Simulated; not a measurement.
# Ir: thermal expansion from first principles

Iridium (Ir, space group Fm3̄m, No. 225), a = 3.810 Å. Computed with LDA phonons from the program in the quasi-harmonic approximation.

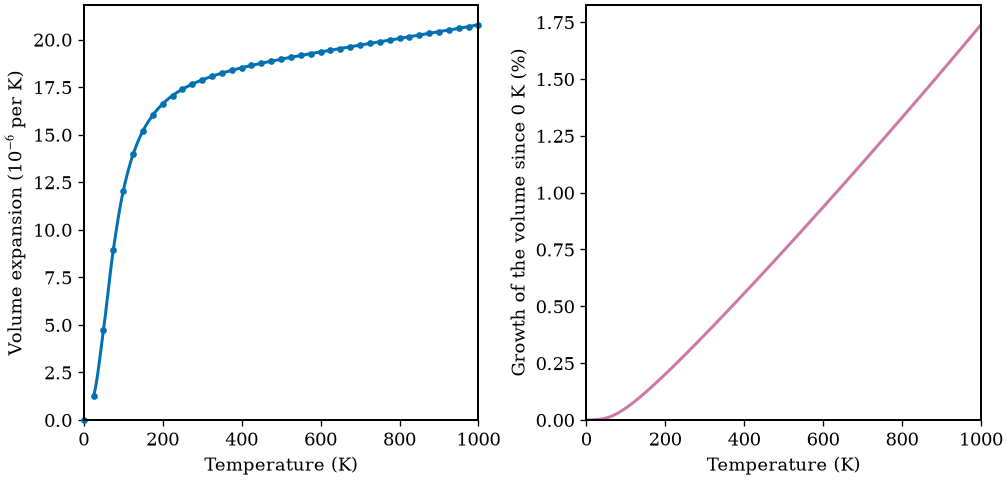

At 300 K the volume grows by 17.9 × 10⁻⁶ per kelvin, which is 6.0 × 10⁻⁶ for a length. From 0 to 1000 K the volume grows by 1.74 % in all. These are quasi-harmonic values: phonons at several volumes, no other anharmonic effects.

The run (DFPT phonons, LDA, Ir, 1 atom, k-mesh 20×20×20, cutoff 420 eV, q-mesh 4×4×4) took 80 s on 8 threads of Arm Neoverse V1, shared host.
